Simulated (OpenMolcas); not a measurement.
**Multiconfigurational calculation, with input and output: Ti³⁺**

- system: Ti³⁺, among 6 point charges of −1 e at 1.83 Å, octahedron (Oh), whose field is part of the energies.
- method: state-averaged SS-CASPT2, IPEA shift 0.25, imaginary shift 0.1 hartree, closed shells 3s 3p correlated, active space 1 electron in the shell 3d, basis ANO-RCC-VDZP, DKH2 scalar Hamiltonian, spin-orbit coupling by RASSI with atomic mean-field integrals (OpenMolcas)

### Input
```
&GATEWAY
Coord
1

Ti 0.0 0.0 0.0
Basis=ANO-RCC-VDZP
Group=XYZ
NoMove
AngMom=0.0 0.0 0.0
AMFI
XField
3 Angstrom 0
1.830000 0.000000 0.000000 -1.000000
0.000000 1.830000 0.000000 -1.000000
0.000000 0.000000 1.830000 -1.000000
&SEWARD
&RASSCF
FileOrb=start.orb
Symmetry=1
Spin=2
nActEl=1 0 0
Inactive=3 6
Ras2=5 0
CIRoot=5 5 1
SDav=5
CIMx=300
Iter=120 100
PrWF=0.3
OrbListing=Nothing
MaxOrb=0
>>> COPY $Project.JobIph JOB001
&RASSI
NrOfJobIphs=1 5
1 2 3 4 5
IphNames
JOB001
EJob
SpinOrbit
DIPRint=1.0
SOCoupling=1000.0
Subsets=2
Property=9
'ANGMOM' 1 'ANGMOM' 2 'ANGMOM' 3 'MLTPL  1' 1 'MLTPL  1' 2 'MLTPL  1' 3
'AMFI' 1 'AMFI' 2 'AMFI' 3
SOProperty=3
'ANGMOM' 1 'ANGMOM' 2 'ANGMOM' 3
>>> COPY JOB001 $Project.JobIph
&CASPT2
Multistate=5 1 2 3 4 5
NoMult
Frozen=2 3
IPEA=0.25
Imaginary=0.1
MaxIter=60
WThr=0.0 0.3 0.05
PrWF=0.5
NoMix
```

The file start.orb holds starting orbitals from an earlier step. A driver script formed the levels outside the program, from RASSI's spin-orbit matrix and the CASPT2 energies (for multi-state variants, the effective Hamiltonian), averaged over the components of each term or state. The log and the time are those of the CASPT2 step.

### Log (extracts)
```
--- CASPT2 ---
Orbital specifications:
      -----------------------

      Symmetry species                           1   2
                                                ag  au
      Frozen orbitals                            2   3
      Inactive orbitals                          1   3
      Active orbitals                            5   0
      Secondary orbitals                         7  13
      Deleted orbitals                           0   0
      Number of basis functions                 15  19
Type of calculation                        SS-CASPT2
      Fock operator                              state-specific
      IPEA shift                                 0.25
      Real shift                                 0.00
      Imaginary shift                            0.10
      The input orbitals will be transformed to quasi-canonical
Reference energy:        -856.2980650317
      E2 (Non-variational):      -0.2089989429
      Shift correction:          -0.0000863689
      E2 (Variational):          -0.2090853118
      Total energy:            -856.5071503435
      Residual norm:              0.0000009163
      Reference weight:           0.96068
      Contributions to the CASPT2 correlation energy
      Active & Virtual Only:          0.0000000000
      One Inactive Excited:          -0.0399605463
      Two Inactive Excited:          -0.1690383965
Reference energy:        -856.2980650317
      E2 (Non-variational):      -0.2089983159
      Shift correction:          -0.0000863676
      E2 (Variational):          -0.2090846834
      Total energy:            -856.5071497151
      Residual norm:              0.0000009161
      Reference weight:           0.96068
      Contributions to the CASPT2 correlation energy
      Active & Virtual Only:          0.0000000000
      One Inactive Excited:          -0.0399599194
      Two Inactive Excited:          -0.1690383965
::    CASPT2 Root  1     Total energy:   -856.50715034
::    CASPT2 Root  2     Total energy:   -856.50714972
::    CASPT2 Root  3     Total energy:   -856.50714965
::    CASPT2 Root  4     Total energy:   -856.48038660
::    CASPT2 Root  5     Total energy:   -856.48046755
```

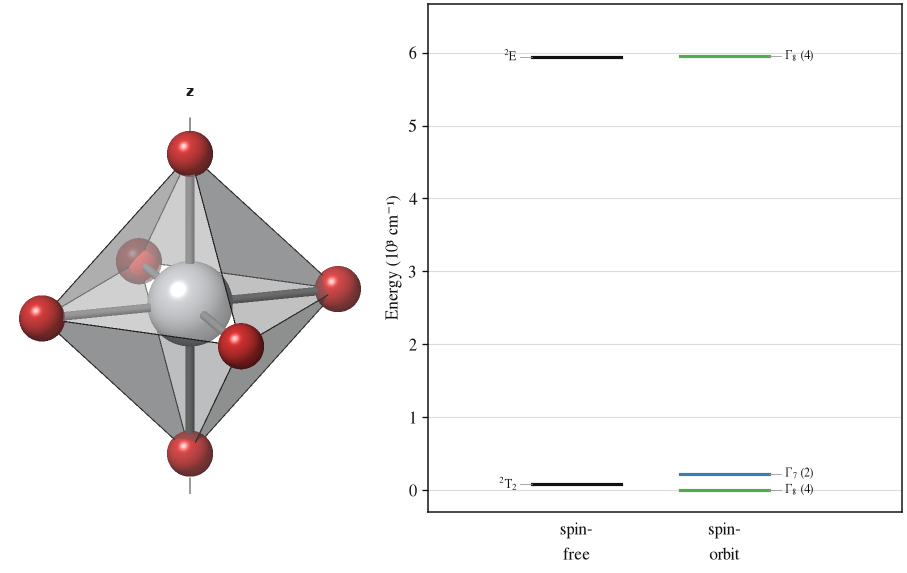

Ti³⁺ (3d) among 6 point charges of −1 e at 1.83 Å, arranged as: octahedron (Oh), with its levels. Labels give the representation in O, Td, D4 or D3 as the site allows (double group for half-integer spin) where it could be assigned and, in brackets, the degeneracy; spin-free states, where drawn, share the zero of the spin-orbit levels. The ground level is Γ₈, 4-fold degenerate, 100 % from states of spin multiplicity 2. The next level lies at 224 cm⁻¹ (Γ₇). The lowest spin-free state is ²T₂, from the free-ion D term; of the same spin there follows at 5,860 cm⁻¹ (²E) above it. A ligand-field fit to the spin-free states gives |10Dq| = 5,860 cm⁻¹.

### Results in brief

- outcome: converged
- energy of the lowest spin-free term: −856.50715 hartree
- energy of the lowest spin-orbit level: −856.50751 hartree
- CASPT2 correlation energy: −0.2091 hartree
- largest spread among components of a term: 17.8 cm⁻¹
- lowest reference weight: 0.961
- hardware: 1 CPU thread, shared host

### Remarks

Limits: point charges lack covalency, field too small at true ligand charges.

Time and hardware: the OpenMolcas run behind this took 0.32 s of wall time on one thread (processor not recorded).
